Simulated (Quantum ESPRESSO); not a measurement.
# Band structure of CdTe

CdTe, cubic, space group F4̄3m (No. 216), with a = 6.410 Å. These bands were computed with PBE in Quantum ESPRESSO (a plane-wave cutoff of 1279 eV). Dots are the computed points. Zero is the top of the valence band.

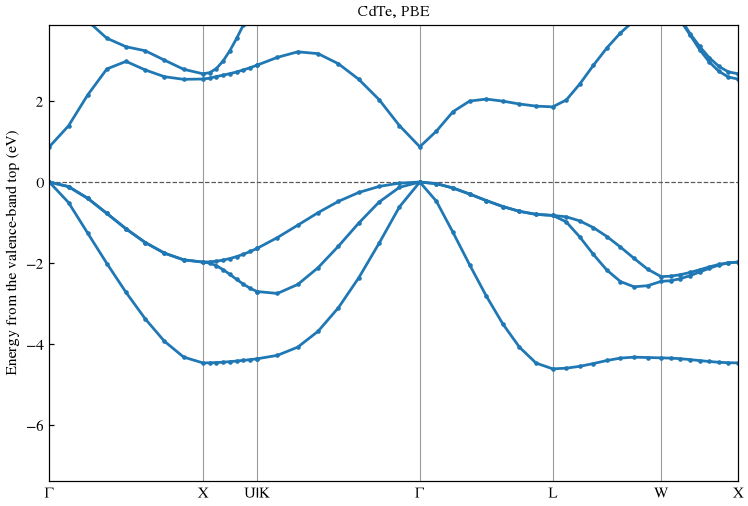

Both band edges lie at Γ on this path. The gap is 0.87 eV and direct on this path, to within 0.01 eV. The top valence bands (3 of them) reach down to −4.6 eV. The run leaves out spin–orbit coupling, which for Te splits and shifts bands noticeably.

Measured cost of this study's runs, whether or not they are used above (Quantum ESPRESSO's pw.x, PBE, CdTe, 2 atoms, cutoff 94 Ry), all on 8 MPI ranks of Arm Neoverse V1, shared host:

| run | k-mesh | wall time |
| --- | --- | --- |
| SCF | 6×6×6 | 10 s |
| bands at fixed density | – | 8.4 s |

Each time is that of one step. Some steps read the files of earlier runs, which need not all be listed here.

[This study's Quantum ESPRESSO runs used version 7.5.]
